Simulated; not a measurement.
## Single-point calculation, with input and output: HfS

The run: single-point calculation of HfS (P-6m2, 2 atoms in the cell). Method and program: DFT, PBE, plane waves, PAW, Ueff = 6 eV on Hf d, no spin polarisation.

The structure derives from a Materials Project entry. Figures and captions count atoms from 1; the log counts them from 0 in places.

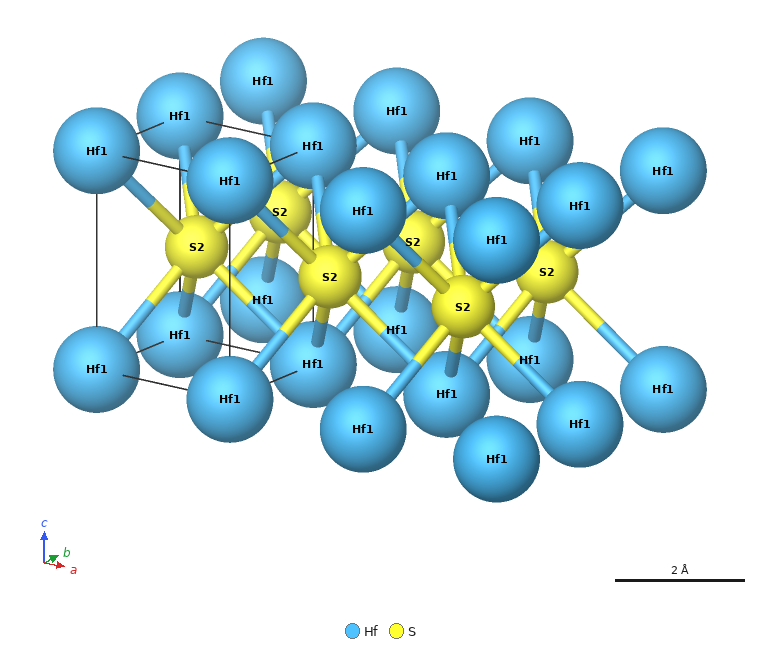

Figure 1. The structure as given in the input (ball-and-stick view of the cell of the calculation, set on other vectors, repeated 3 × 2 × 1, seen slightly off an axis; atoms are numbered from 1 in the order of the input). An atom can appear more than once, as a periodic image. Near neighbours in the periodic cell (some may lie outside the picture): Hf has 6 S at 2.61 Å; S has 6 Hf at 2.61 Å.

### Input file
```yaml
crystal:
  lattice:
    - [4.8436405314, 0.0, 0.0]
    - [0.0, 5.8864761699, 0.0]
    - [-1.1923057142, -2.9432380849, 1.2107672053]
  atoms:
    - { symbol: Hf, position: [0.0, 0.0, 0.0] }
    - { symbol: S, position: [0.5, 0.1666666667, 0.0] }
kpoints:
  mp_grid: { grid: [10, 9, 42] }
hamiltonian:
  xc: pbe
  hubbard: { sites: [{ species: Hf, l: d, u_eff: 6.0 }], double_counting: fll }
scf:
  occupations: { method: gaussian, width: 0.1 }
output:
  forces: true
  eigenvalues: true
  stress: true
```

Command:
```bash
dft run input.yaml --threads 2 --pin off --max-ram 5120MiB --backend cpu --events-out ev --progress --plain --runs-dir out
```

### The program's output
```
Warning: crystal.symmetry: narrowed to the stabiliser of the k-point mesh — unitary ops 12 → 1; excluded 11 operations that carry a point of the 10×9×42 mesh (shift [0, 0, 0]) off the mesh (the run samples exactly the mesh kpoints.mp_grid names, as under crystal.symmetry.detect: false, and its converged state has the mesh's symmetry, not the crystal's; ε∞, the Born charges and the force constants of a linear response (`dielectric:` by the response, `phonons.method: dfpt`) are averaged over those of the crystal's operations that the state keeps within a tolerance, where `mesh_tensors`, `unaveraged_element` or `gamma_mean_max_change_ev_ang2` stands beside them; a row that `dielectric.field_direction` solves alone is averaged likewise, with nothing beside; a Γ-centred mesh of equal divisions is mapped onto itself by every operation and keeps the whole group, as does a half-shifted one under kpoints.further_shifts: images)
basis.fft_grid_basis auto: the FFT boxes are laid along the combinations [[1, 1, 2], [0, 1, 2], [0, 0, 1]] of the cell's own vectors, 3.451, 3.399 and 3.399 Å long. The dense box has 27×24×24 points. Along the cell's own vectors, as sized, it would have 36×40×24, 2.22 times as many. basis.fft_grid_basis: typed keeps the cell's own vectors: state it where this run's energies or levels are differenced outside the engine with another run's, or held beside a run that keeps those vectors.
Hf: projections on atomic orbitals take those of the free atom [Kr 4d10] 4f14 5s2 5p6 5d2 6s2, of charge +0.00 (hamiltonian.pseudopotentials.projection_atoms); the dataset's partial waves leave at most 4.9e-5 of an orbital's norm unspanned inside its sphere
S: projections on atomic orbitals take those of the free atom [Ne] 3s2 3p4, of charge +0.00 (hamiltonian.pseudopotentials.projection_atoms); the dataset's partial waves leave at most 1.6e-7 of an orbital's norm unspanned inside its sphere
Engine: dft, x86_64-unknown-linux-gnu
Pseudopotentials: kind: paw
Pseudopotential: Hf, paw, valence charge 26, recommended cutoff 420 eV (normal), Hf.paw
Pseudopotential: S, paw, valence charge 6, recommended cutoff 420 eV (normal), S.paw
Functional definition: PBE
  parameter kappa = 0.804
  parameter beta = 0.06672455060314922
  exchange = pbe_x(kappa = kappa, mu = beta*pi^2/3)
  correlation = pbe_c(beta = beta)
Crystal: 2 atoms, lattice volume = 34.521 Å³
Basis set: ecut = 420 eV, 671 PW (Γ), FFT grids on a1+a2+2a3, a2+2a3, a3, exchange–correlation on 54×48×48 points (8 copies of the dense FFT grid, shifted against one another)
Bands: 20, of which v1, the nominal top of the filled ones, is band 16 counted from 1 (15 counted from 0)
Symmetry: 1 space group operations
k-points: 1892 of 3780 (time reversal used)
Non-local potential: Hf, projectors of the file, l = 0: 3, l = 1: 2, l = 2: 2, l = 3: 3
Non-local potential: S, projectors of the file, l = 0: 2, l = 1: 2, l = 2: 2
PAW form: soft (Blöchl's): semilocal exchange-correlation on the pseudo side does not see the compensation charge
PAW one-centre angular grid: Hf, 590 points (default); XC on 64 Gauss nodes
PAW one-centre angular grid: S, 110 points (default); XC on 64 Gauss nodes
Initial density: superposition of atomic densities (chi_scale 0.1, normalization cell, long waves kept (reshape's long-wave potential 0.00 eV rms))
Initial wavefunctions: pseudopotential atomic-orbital guess
Functional: x = pbe(κ = 0.804, μ = 0.2195149727645171), c = pbe(β = 0.06672455060314922)
iter 1 solved again at ethr=9.90e-4 eV; its pass at ethr=3.10e-3 eV (dr2=3.17e-1 eV) is discarded
SCF iter   1: F=—  HF=-16619.687617 eV  |F-HF|=—  |Δ(HF+E_count)|=         —  Δρ=3.64e-2  dr2=3.18e-1  ethr=9.90e-4  ⟨swp⟩=1.0  Hψ=212038  notcnv=0
preconditioner: auto → none  [metal: Δε(μ)=0.013 eV  Ē_g=18.616 eV  σ=0.100 eV  W_gap=0.08  n_scr=8 (ndim 8)  ℏωp=34.6 eV  f_vac=0.000  D(μ)=0.12/eV (n_scr^D=0)  sad-step TF]
SCF iter   2: F=—  HF=-16619.986840 eV  |F-HF|=—  |Δ(HF+E_count)|=   2.99e-1  Δρ=2.35e-2  dr2=1.73e-1  ethr=9.90e-4  ⟨swp⟩=2.1  Hψ=46541  notcnv=0
SCF iter   3: F=—  HF=-16620.117080 eV  |F-HF|=—  |Δ(HF+E_count)|=   1.30e-1  Δρ=7.64e-3  dr2=3.11e-2  ethr=5.40e-4  ⟨swp⟩=2.9  Hψ=83786  notcnv=0
SCF iter   4: F=—  HF=-16620.104611 eV  |F-HF|=—  |Δ(HF+E_count)|=   1.25e-2  Δρ=2.16e-3  dr2=9.71e-4  ethr=9.73e-5  ⟨swp⟩=2.0  Hψ=64816  notcnv=0
SCF iter   5: F=—  HF=-16620.107449 eV  |F-HF|=—  |Δ(HF+E_count)|=   2.84e-3  Δρ=6.54e-4  dr2=1.07e-4  ethr=3.03e-6  ⟨swp⟩=2.0  Hψ=67663  notcnv=0
SCF iter   6: F=—  HF=-16620.108126 eV  |F-HF|=—  |Δ(HF+E_count)|=   6.77e-4  Δρ=7.29e-4  dr2=2.75e-4  ethr=3.34e-7  ⟨swp⟩=2.9  Hψ=80064  notcnv=0
SCF iter   7: F=—  HF=-16620.108035 eV  |F-HF|=—  |Δ(HF+E_count)|=   9.06e-5  Δρ=2.72e-4  dr2=3.30e-5  ethr=3.34e-7  ⟨swp⟩=2.0  Hψ=68547  notcnv=0
SCF iter   8: F=—  HF=-16620.108046 eV  |F-HF|=—  |Δ(HF+E_count)|=   1.12e-5  Δρ=4.57e-5  dr2=6.34e-7  ethr=1.03e-7  ⟨swp⟩=2.0  Hψ=66600  notcnv=0
SCF iter   9: F=-16620.108047 eV  HF=-16620.108047 eV  |F-HF|=1.73e-8  |Δ(HF+E_count)|=   6.76e-7  Δρ=5.80e-6  dr2=1.15e-8  ethr=3.13e-10  ⟨swp⟩=6.2  Hψ=185100  notcnv=0
SCF 1 converged in 9 iterations: F = -16620.108047 eV  dr2 = 1.15e-8
  greatest PAW one-centre occupation: 0.998 electrons in one spin orbital (limit 2), on the Hf atom at site 0 (counted from 0), in its partial waves of l = 0
```

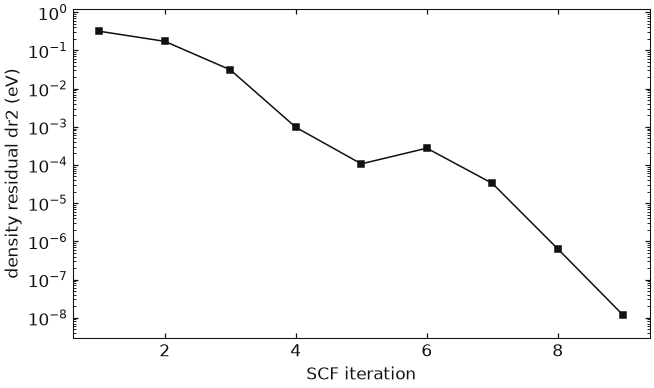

Figure 2. Convergence of the self-consistent field: density residual dr2 against the SCF iteration. The residual comes down, with one marked jump up, by a factor of about 2.5, at step 6.

```
SCF converged after 9 iterations
Free energy (F): -16620.108047 eV
Harris-Foulkes:  -16620.108047 eV  (|F-HF|=1.73e-8)
Internal energy: -16620.107521 eV  (E = F + TS)
E sigma→0 (E₀):  -16620.107784 eV
Entropy (-TS):   -0.000526 eV (-0.263 meV/atom)
Fermi energy:    19.162503 eV
--- Per-component energies (eV) ---
  E_band       = 26.704650
  E_kinetic    = 533.678682
  E_local      = -5695.467856  (includes V_loc(G=0)·N_el)
  E_nonlocal   = -1216.267865
  E_hartree    = 2668.784314
  E_xc         = -399.087347
  E_vxc        = -356.423493  (∫ρ·V_xc dr)
  E_hubbard    = 6.123352  (on-site DFT+U / exact-exchange correction)
  E_vhub       = 3.089431  (the Hubbard potential's part of the band-sum identity)
  E_paw        = -7526.960222  (= ΣΔE_a)
  E_vpaw       = 1420.529950  (= ΣTr[D̂ρ^β])
  E_aug_tail   = 0.000001  (compensation charges beyond the density's cutoff)
  E_ewald      = -4990.910580
  E_smearing   = -0.000526  (= −TS)
  E_closure    = -0.000000  (closes the sum)
  Σ components = -16620.108047   (vs F -16620.108047, Δ=0.00e0)
--- Forces (eV/Å), atoms counted from 1 ---
  atom   1  Hf     0.00005751     0.00021747    -0.00004716
  atom   2  S     -0.00005425    -0.00028895     0.00004333
  max |Σ_I F_I| component: 7.15e-5 eV/Å
--- Stress (GPa, compression-positive) ---
        8.696568       0.001179       0.343025
        0.001179       8.325595      -0.001547
        0.343026      -0.001546       8.687724
  P = ⅓ Tr σ = 8.5700 GPa (85.700 kbar)
--- Band table (eV; the first three rows and the last of 1892) ---
  k-point 0: bands = ["-44.7198", "-13.4246", "-13.1985", "-13.1985", "2.3623", "5.3110", "5.3111", "5.3232", "5.3232", "5.3294", "5.3530", "5.3885", "14.7704", "14.8211", "14.8218", "15.5478", "19.9375", "21.7686", "21.7702", "22.4150"]
  k-point 1: bands = ["-44.7194", "-13.4294", "-13.2041", "-13.1994", "2.4133", "5.3105", "5.3109", "5.3234", "5.3236", "5.3293", "5.3537", "5.3879", "14.3946", "14.7120", "14.8377", "15.9211", "20.1333", "21.4224", "21.4830", "22.6663"]
  k-point 2: bands = ["-44.7177", "-13.4429", "-13.2201", "-13.2020", "2.5638", "5.3089", "5.3106", "5.3239", "5.3248", "5.3291", "5.3557", "5.3861", "13.7935", "14.4399", "14.8749", "16.5096", "20.6347", "20.9080", "21.0408", "22.9766"]
  k-point 1891: bands = ["-44.6936", "-13.5181", "-13.3994", "-13.2712", "4.0117", "5.3016", "5.3179", "5.3248", "5.3344", "5.3503", "5.3560", "5.3932", "10.9422", "13.7701", "14.7878", "16.7617", "21.2138", "21.5142", "21.7846", "23.0965"]
Occupation matrices written to [file]
```

### Key numbers

- outcome: converged
- space group (tolerance 0.01 Å): P-6m2 (187)
- electrons treated: 32
- free energy: −16620.1080 eV
- Fermi energy: 19.163 eV
- gap on the k-point mesh: none (metallic)
- pressure: 8.57 GPa
- largest force (length of the vector): under 0.001 eV/Å
- hardware: 2 threads of Intel Xeon @ 2.50GHz (Skylake/Cascade Lake), 32 GiB of memory available, shared host
- wall time: 95 s (CPU time 3.1 min)
- peak memory: 2 GiB

### Remarks

Settings chosen away from the usual ones: hamiltonian.hubbard set to {"sites": [{"species": "Hf", "l": "d", "u_eff": 6.0}], "double_counting": "fll"}; kpoints.mp_grid.grid set to [10, 9, 42] (from [7, 6, 28]); basis.ecutwfc removed. Warnings of the run: the k-point mesh lowers the symmetry that the run can use. Spin–orbit coupling is left out, which matters for Hf. The cell is under a pressure of 8.6 GPa at this level, so it is not at its equilibrium volume.
